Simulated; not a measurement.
# Run report: C2H10B2, geometry relaxation

System: C2H10B2 (diborane 1,2-di Me).
Method: RKS B3LYP-D4/def2-SVP.

The geometry: GFN2-xTB start. Figures and captions count atoms from 1; the log counts them from 0 in places.

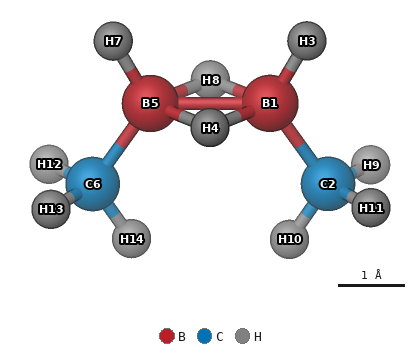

**Figure 1.** The input geometry (ball-and-stick view, seen at a tilt; atoms are numbered from 1 in the order of the input). Bond lengths as drawn: B–B 1.83 Å, B–C 1.60 Å, B–H 1.18 to 1.32 Å and C–H 1.09 Å.

Input file
```yaml
crystal:
  periodic: [false, false, false]
  atoms:
    - {symbol: B, position_ang: [0.556150, 1.016730, -0.252320]}
    - {symbol: C, position_ang: [-0.758310, 1.327810, -1.107670]}
    - {symbol: H, position_ang: [1.405950, 1.831250, -0.240930]}
    - {symbol: H, position_ang: [1.075050, -0.163800, -0.542340]}
    - {symbol: B, position_ang: [0.802430, -0.523970, 0.699130]}
    - {symbol: C, position_ang: [-0.275570, -1.702740, 0.768050]}
    - {symbol: H, position_ang: [1.805930, -0.665190, 1.298230]}
    - {symbol: H, position_ang: [0.275370, 0.653350, 0.986570]}
    - {symbol: H, position_ang: [-1.252960, 2.233640, -0.759160]}
    - {symbol: H, position_ang: [-1.495230, 0.528190, -1.076580]}
    - {symbol: H, position_ang: [-0.515370, 1.499150, -2.155590]}
    - {symbol: H, position_ang: [-0.570190, -1.908910, 1.796080]}
    - {symbol: H, position_ang: [0.131810, -2.633990, 0.376580]}
    - {symbol: H, position_ang: [-1.185070, -1.491520, 0.209940]}
basis:
  gaussian: {orbitals: def2-SVP}
hamiltonian: {xc: {name: B3LYP}, dispersion: d4}
scf: {omitted_lower_state_checks: [starts]}
output: {orbitals: {seedname: orbitals}}
relax: {f_tol: 0.02, max_steps: 100}
```

Hardware: 4 threads of Arm Neoverse V2, 23 GiB of memory available, shared host.

Run as:
```bash
dft run in.yaml --threads 4 --pin off --events-out ev --progress --plain --max-ram 3916MiB
```

Log
```
Functional definition: B3LYP
  name "B3LYP"
  cite "Stephens, Devlin, Chabalowski & Frisch, J. Phys. Chem. 98, 11623 (1994) doi:10.1021/j100096a001"
  cite "Becke, Phys. Rev. A 38, 3098 (1988) doi:10.1103/PhysRevA.38.3098"
  cite "Lee, Yang & Parr, Phys. Rev. B 37, 785 (1988) doi:10.1103/PhysRevB.37.785"
  cite "Vosko, Wilk & Nusair, Can. J. Phys. 58, 1200 (1980) doi:10.1139/p80-159"
  parameter a0 = 0.2
  parameter ax = 0.72
  parameter ac = 0.81
  exchange = (1 - a0 - ax)*slater_x + ax*b88_x + a0*exact_x
  correlation = (1 - ac)*vwn_rpa_c + ac*lyp_c
these checks for a lower state are left out or cut short: starts
1204 factors; integrals over basis functions are off by at most 4.2e-4 eV
mean field evaluation 1: about -3578.7403 eV, gradient 5.9e1 eV
mean field evaluation 2: about -3576.0980 eV, gradient 6.5e1 eV
mean field evaluation 4: about -3587.5937 eV, gradient 1.0e0 eV
mean field evaluation 8: about -3587.5878 eV, gradient 1.0e-2 eV
mean field -3587.58784131 eV, -131.8414214136 hartree, gradient 1.6e-5 eV, S^2 0.000000; 0 other end points of the search recorded, 0 dependent functions left out
the calculation of the forces begins
reference -3587.58809396 eV, -131.8414306984 hartree; 16, 16 occupied and 90, 90 virtual orbitals, 1204 factors
relax step   1: F+E_penalty+E_count = -3587.92545797 eV  Δ(F+E_penalty+E_count) = +0.000e0 eV  max|allowed force component| = 8.947e-1 eV/Å  Δτ_max = 0.0000 Å  (23 SCF iters, accepted)
these checks for a lower state are left out or cut short: starts, cluster_reference, orbital_swaps, neighbouring_geometries, increment
1204 factors; integrals over basis functions are off by at most 3.9e-4 eV
mean field evaluation 16: about -3587.6778 eV, gradient 1.1e-2 eV
mean field -3587.67026292 eV, -131.8444503522 hartree, gradient 9.2e-6 eV, S^2 0.000000; 0 other end points of the search recorded, 0 dependent functions left out
the calculation of the forces begins
reference -3587.67051523 eV, -131.8444596242 hartree; 16, 16 occupied and 90, 90 virtual orbitals, 1204 factors
relax step   2: F+E_penalty+E_count = -3588.01149740 eV  Δ(F+E_penalty+E_count) = -8.604e-2 eV  max|allowed force component| = 3.568e-1 eV/Å  Δτ_max = 0.0637 Å  (26 SCF iters, accepted)
these checks for a lower state are left out or cut short: starts, cluster_reference, orbital_swaps, neighbouring_geometries, increment
1204 factors; integrals over basis functions are off by at most 3.9e-4 eV
mean field -3587.67797354 eV, -131.8447337122 hartree, gradient 1.3e-5 eV, S^2 0.000000; 0 other end points of the search recorded, 0 dependent functions left out
the calculation of the forces begins
reference -3587.67822661 eV, -131.8447430121 hartree; 16, 16 occupied and 90, 90 virtual orbitals, 1204 factors
relax step   3: F+E_penalty+E_count = -3588.01820511 eV  Δ(F+E_penalty+E_count) = -6.708e-3 eV  max|allowed force component| = 7.770e-2 eV/Å  Δτ_max = 0.0245 Å  (27 SCF iters, accepted)
these checks for a lower state are left out or cut short: starts, cluster_reference, orbital_swaps, neighbouring_geometries, increment
1204 factors; integrals over basis functions are off by at most 3.9e-4 eV
mean field evaluation 32: about -3587.6787 eV, gradient 2.9e-4 eV
mean field -3587.67866110 eV, -131.8447589795 hartree, gradient 1.3e-5 eV, S^2 0.000000; 0 other end points of the search recorded, 0 dependent functions left out
the calculation of the forces begins
reference -3587.67891426 eV, -131.8447682829 hartree; 16, 16 occupied and 90, 90 virtual orbitals, 1204 factors
relax step   4: F+E_penalty+E_count = -3588.01871661 eV  Δ(F+E_penalty+E_count) = -5.115e-4 eV  max|allowed force component| = 2.283e-2 eV/Å  Δτ_max = 0.0063 Å  (21 SCF iters, accepted)
these checks for a lower state are left out or cut short: starts, cluster_reference, orbital_swaps, neighbouring_geometries, increment
1204 factors; integrals over basis functions are off by at most 4.0e-4 eV
mean field -3587.67861009 eV, -131.8447571050 hartree, gradient 1.3e-5 eV, S^2 0.000000; 0 other end points of the search recorded, 0 dependent functions left out
the calculation of the forces begins
reference -3587.67886323 eV, -131.8447664075 hartree; 16, 16 occupied and 90, 90 virtual orbitals, 1204 factors
relax step   5: F+E_penalty+E_count = -3588.01856415 eV  Δ(F+E_penalty+E_count) = +1.525e-4 eV  max|allowed force component| = 3.271e-2 eV/Å  Δτ_max = 0.0113 Å  (27 SCF iters, rejected (line search))
these checks for a lower state are left out or cut short: starts, cluster_reference, orbital_swaps, neighbouring_geometries, increment
1204 factors; integrals over basis functions are off by at most 3.9e-4 eV
mean field -3587.67868518 eV, -131.8447598645 hartree, gradient 7.0e-6 eV, S^2 0.000000; 0 other end points of the search recorded, 0 dependent functions left out
the calculation of the forces begins
reference -3587.67893830 eV, -131.8447691664 hartree; 16, 16 occupied and 90, 90 virtual orbitals, 1204 factors
relax step   6: F+E_penalty+E_count = -3588.01881495 eV  Δ(F+E_penalty+E_count) = -9.834e-5 eV  max|allowed force component| = 2.421e-3 eV/Å  Δτ_max = 0.0057 Å  (21 SCF iters, accepted)
```

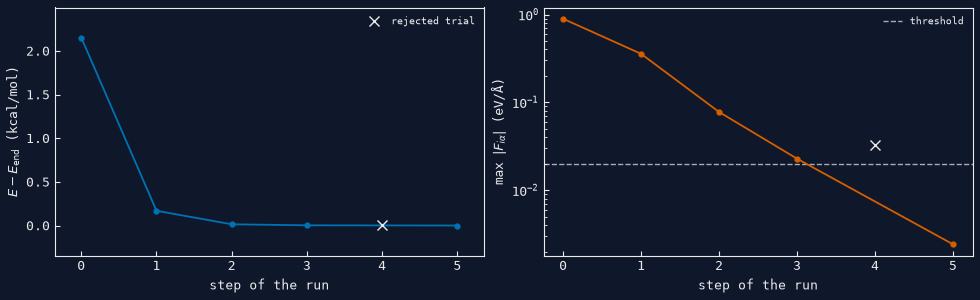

**Figure 2.** Progress of the relaxation, step by step (the first geometry is step 0 here and step 1 in the log).

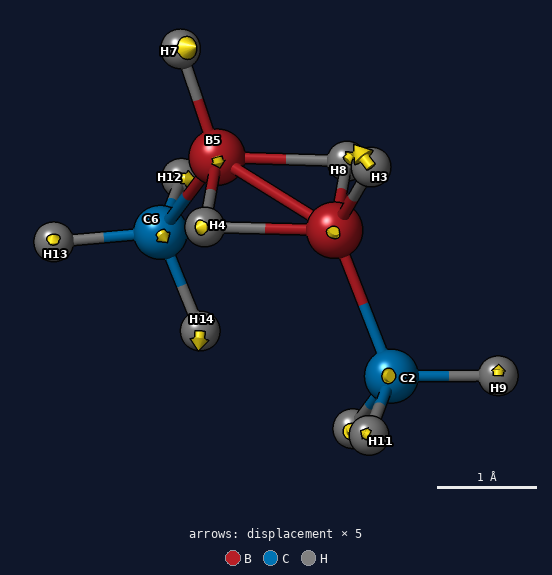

**Figure 3.** The starting structure with the displacements as yellow arrows, magnified 5 times (ball-and-stick view, seen at a tilt). The two geometries are laid on each other by the best rigid fit. Over 5 geometry steps the energy falls by 2.15 kcal/mol. The largest force component goes from 0.89 to 0.0024 eV/Å. The line search rejected the trial step at point 4 (counted from 0) and went back. The largest moves after the best rigid fit, 0.063 Å, are those of H3 and H7. Largest moves by element: H 0.063 Å, C 0.030 Å, B 0.025 Å. Distances before and after: B1–H3 1.177 → 1.207 Å, B1–B5 1.827 → 1.805 Å, B1–C2 1.599 → 1.582 Å, C2–H10 1.088 → 1.101 Å. Among the angles that change: H3–B1–H4 109.7° → 105.9°, C2–B1–H3 117.6° → 121.0°, H3–B1–B5 118.8° → 115.7°. (Atoms are counted from 1 in the order of the input.)

```
these checks for a lower state are left out or cut short: starts
1204 factors; integrals over basis functions are off by at most 3.9e-4 eV
mean field -3587.67868518 eV, -131.8447598645 hartree, gradient 7.0e-6 eV, S^2 0.000000; 0 other end points of the search recorded, 0 dependent functions left out
the calculation of the forces begins
reference -3587.67893830 eV, -131.8447691664 hartree; 16, 16 occupied and 90, 90 virtual orbitals, 1204 factors
Total energy: -3588.01906807 eV, -131.8572687049 hartree
Atom 0 at     0.537318     1.000133    -0.253310 Å, force    -0.001037     0.000811    -0.001202 eV/Å
Atom 1 at    -0.767614     1.302723    -1.094588 Å, force     0.001467    -0.000720     0.001325 eV/Å
Atom 2 at     1.443568     1.795496    -0.205365 Å, force    -0.001253     0.000468    -0.000804 eV/Å
Atom 3 at     1.094466    -0.171992    -0.562907 Å, force     0.000560     0.001541     0.001932 eV/Å
Atom 4 at     0.780996    -0.522472     0.685725 Å, force    -0.000626    -0.001623     0.000173 eV/Å
Atom 5 at    -0.289315    -1.685529     0.748165 Å, force     0.001220     0.001637    -0.000615 eV/Å
Atom 6 at     1.828634    -0.610198     1.278132 Å, force    -0.000913    -0.001286     0.000115 eV/Å
Atom 7 at     0.274064     0.667859     1.011793 Å, force     0.002421    -0.000385    -0.000653 eV/Å
Atom 8 at    -1.239470     2.234754    -0.737972 Å, force     0.000115    -0.000682    -0.000313 eV/Å
Atom 9 at    -1.526869     0.506470    -1.066120 Å, force    -0.000603     0.000173    -0.000297 eV/Å
Atom 10 at    -0.502962     1.481935    -2.151162 Å, force    -0.000333    -0.000325     0.000716 eV/Å
Atom 11 at    -0.578650    -1.877147     1.796038 Å, force    -0.000316     0.000423    -0.000876 eV/Å
Atom 12 at     0.153702    -2.626808     0.379005 Å, force    -0.000391     0.000604     0.000623 eV/Å
Atom 13 at    -1.207879    -1.495226     0.172555 Å, force    -0.000310    -0.000638    -0.000125 eV/Å
Dipole moment:    -0.132257    -0.047968    -0.043449 e Å
Checks for a lower state left out: starts
```

Trajectory as extended XYZ (Å, eV, eV/Å), 6 frames, from step=1 to step=6
```
14
Properties=species:S:1:pos:R:3:forces:R:3 step=1 energy=-3587.92546
B     0.5562    1.0167   -0.2523   -0.8910  -0.3268  -0.2886
C    -0.7583    1.3278   -1.1077    0.4064  -0.4896   0.4707
H     1.4060    1.8313   -0.2409    0.6825   0.3061   0.1896
H     1.0751   -0.1638   -0.5423    0.2679  -0.1572  -0.3352
B     0.8024   -0.5240    0.6991   -0.8947  -0.3164  -0.2887
C    -0.2756   -1.7027    0.7681    0.2170   0.7195  -0.2679
H     1.8059   -0.6652    1.2982    0.6984   0.1922   0.2599
H     0.2754    0.6533    0.9866   -0.1042   0.2196   0.3874
H    -1.2530    2.2336   -0.7592   -0.1150   0.4344   0.2134
H    -1.4952    0.5282   -1.0766   -0.3388  -0.3490   0.0073
H    -0.5154    1.4991   -2.1556    0.2233   0.0950  -0.4365
H    -0.5702   -1.9089    1.7961   -0.0341  -0.0329   0.4999
H     0.1318   -2.6340    0.3766    0.2939  -0.3744  -0.1616
H    -1.1851   -1.4915    0.2099   -0.4115   0.0795  -0.2499
14
Properties=species:S:1:pos:R:3:forces:R:3 step=2 energy=-3588.01150
B     0.5508    1.0034   -0.2478   -0.3568  -0.1099  -0.1330
C    -0.7660    1.2904   -1.0901    0.2054  -0.0381   0.1311
H     1.4467    1.7981   -0.2049    0.1379   0.1136   0.0128
H     1.0853   -0.1741   -0.5620    0.0877   0.0039  -0.0219
B     0.7934   -0.5153    0.6903   -0.3513  -0.1514  -0.1033
C    -0.2929   -1.6743    0.7425    0.1738   0.1785  -0.0070
H     1.8313   -0.6093    1.2819    0.1575  -0.0062   0.0849
H     0.2659    0.6646    1.0069    0.0445   0.0464   0.0667
H    -1.2450    2.2139   -0.7327   -0.0532   0.1172   0.0214
H    -1.5163    0.4892   -1.0600   -0.0334  -0.0697   0.0204
H    -0.5043    1.4672   -2.1436    0.0214   0.0413  -0.1252
H    -0.5778   -1.8726    1.7860   -0.0305  -0.0456   0.1240
H     0.1397   -2.6099    0.3582    0.0481  -0.1189  -0.0234
H    -1.2110   -1.4713    0.1754   -0.0513   0.0389  -0.0475
14
Properties=species:S:1:pos:R:3:forces:R:3 step=3 energy=-3588.01820
B     0.5397    0.9994   -0.2521   -0.0709   0.0327  -0.0534
C    -0.7664    1.3030   -1.0956    0.0475  -0.0038   0.0278
H     1.4461    1.7940   -0.2036    0.0043  -0.0016   0.0032
H     1.0856   -0.1759   -0.5654    0.0261   0.0100   0.0061
B     0.7824   -0.5199    0.6864   -0.0534  -0.0777   0.0143
C    -0.2888   -1.6853    0.7495    0.0428   0.0353  -0.0011
H     1.8296   -0.6065    1.2790    0.0037   0.0039  -0.0014
H     0.2640    0.6653    1.0089    0.0258   0.0092   0.0108
H    -1.2395    2.2339   -0.7373    0.0005  -0.0052  -0.0079
H    -1.5232    0.5045   -1.0669   -0.0060   0.0051  -0.0058
H    -0.5003    1.4826   -2.1518   -0.0075   0.0019   0.0040
H    -0.5733   -1.8807    1.7980   -0.0023  -0.0044  -0.0067
H     0.1528   -2.6245    0.3728   -0.0071   0.0035   0.0075
H    -1.2089   -1.4899    0.1780   -0.0033  -0.0090   0.0027
14
Properties=species:S:1:pos:R:3:forces:R:3 step=4 energy=-3588.01872
B     0.5371    0.9994   -0.2532   -0.0078   0.0190  -0.0141
C    -0.7668    1.3044   -1.0957    0.0018  -0.0023   0.0031
H     1.4447    1.7936   -0.2042   -0.0054  -0.0039  -0.0003
H     1.0896   -0.1741   -0.5642    0.0087   0.0038   0.0026
B     0.7803   -0.5218    0.6858   -0.0009  -0.0228   0.0106
C    -0.2884   -1.6866    0.7498    0.0017   0.0028  -0.0030
H     1.8285   -0.6075    1.2779   -0.0058  -0.0001  -0.0033
H     0.2688    0.6666    1.0102    0.0091   0.0030   0.0034
H    -1.2382    2.2365   -0.7384    0.0013  -0.0048  -0.0026
H    -1.5264    0.5082   -1.0682    0.0009   0.0055  -0.0025
H    -0.5010    1.4843   -2.1520   -0.0025  -0.0013   0.0047
H    -0.5748   -1.8802    1.7982   -0.0006   0.0009  -0.0052
H     0.1550   -2.6268    0.3777   -0.0034   0.0047   0.0030
H    -1.2085   -1.4960    0.1763    0.0027  -0.0043   0.0037
14
Properties=species:S:1:pos:R:3:forces:R:3 step=5 energy=-3588.01856 accepted=F
B     0.5369    1.0017   -0.2532   -0.0097  -0.0274   0.0051
C    -0.7680    1.3042   -1.0945   -0.0091  -0.0256   0.0082
H     1.4402    1.7984   -0.2069    0.0302   0.0155   0.0075
H     1.0985   -0.1687   -0.5618   -0.0021  -0.0136  -0.0102
B     0.7822   -0.5244    0.6849   -0.0234   0.0211  -0.0082
C    -0.2888   -1.6867    0.7486   -0.0140   0.0147  -0.0188
H     1.8277   -0.6150    1.2777    0.0327   0.0056   0.0108
H     0.2798    0.6674    1.0127   -0.0137   0.0074   0.0047
H    -1.2405    2.2363   -0.7400    0.0009   0.0100   0.0087
H    -1.5269    0.5081   -1.0636   -0.0100  -0.0060  -0.0019
H    -0.5059    1.4810   -2.1520    0.0112  -0.0001  -0.0014
H    -0.5841   -1.8756    1.7952    0.0083   0.0084   0.0064
H     0.1536   -2.6296    0.3841    0.0094  -0.0086  -0.0053
H    -1.2046   -1.4971    0.1688   -0.0107  -0.0014  -0.0056
14
Properties=species:S:1:pos:R:3:forces:R:3 step=6 energy=-3588.01881
B     0.5373    1.0001   -0.2533   -0.0010   0.0008  -0.0012
C    -0.7676    1.3027   -1.0946    0.0015  -0.0007   0.0013
H     1.4436    1.7955   -0.2054   -0.0013   0.0005  -0.0008
H     1.0945   -0.1720   -0.5629    0.0006   0.0015   0.0019
B     0.7810   -0.5225    0.6857   -0.0006  -0.0016   0.0002
C    -0.2893   -1.6855    0.7482    0.0012   0.0016  -0.0006
H     1.8286   -0.6102    1.2781   -0.0009  -0.0013   0.0001
H     0.2741    0.6679    1.0118    0.0024  -0.0004  -0.0007
H    -1.2395    2.2348   -0.7380    0.0001  -0.0007  -0.0003
H    -1.5269    0.5065   -1.0661   -0.0006   0.0002  -0.0003
H    -0.5030    1.4819   -2.1512   -0.0003  -0.0003   0.0007
H    -0.5786   -1.8771    1.7960   -0.0003   0.0004  -0.0009
H     0.1537   -2.6268    0.3790   -0.0004   0.0006   0.0006
H    -1.2079   -1.4952    0.1726   -0.0003  -0.0006  -0.0001
```

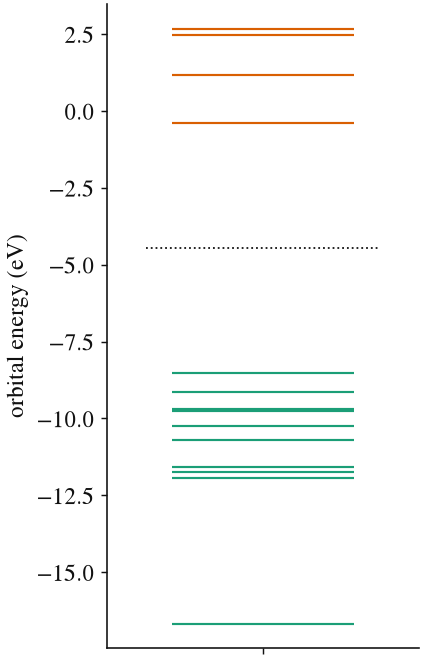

**Figure 4.** Orbital energies near the frontier; the dotted line parts filled from empty levels, and levels within 0.02 eV of each other stand side by side. Highest filled −8.51 eV, lowest empty −0.38 eV, 8.13 eV apart.

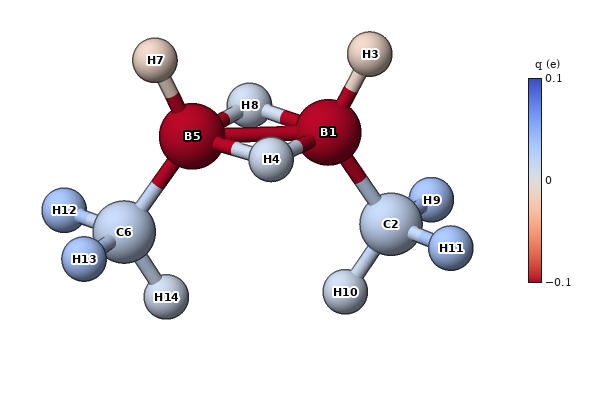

**Figure 5.** Mulliken charges, as the colour of each atom (ball-and-stick view, seen at a tilt; atoms are numbered from 1 in the order of the input; Mulliken charges depend strongly on the basis). By element: B −0.10, C +0.02 and H −0.01 to +0.03 e.

Summary

| quantity | value |
| --- | --- |
| outcome | converged |
| total energy | −3588.0191 eV |
| mean-field energy | −3587.6789 eV |
| dispersion energy | −0.3401 eV |
| SCF solution under orbital rotations | stable |
| HOMO | −8.51 eV |
| LUMO | −0.38 eV |
| largest force (length of the vector) at the end | 0.003 eV/Å |
| dipole moment | 0.71 D |
| wall time | 8 s (CPU time 29 s) |
| peak memory | 0.21 GiB |
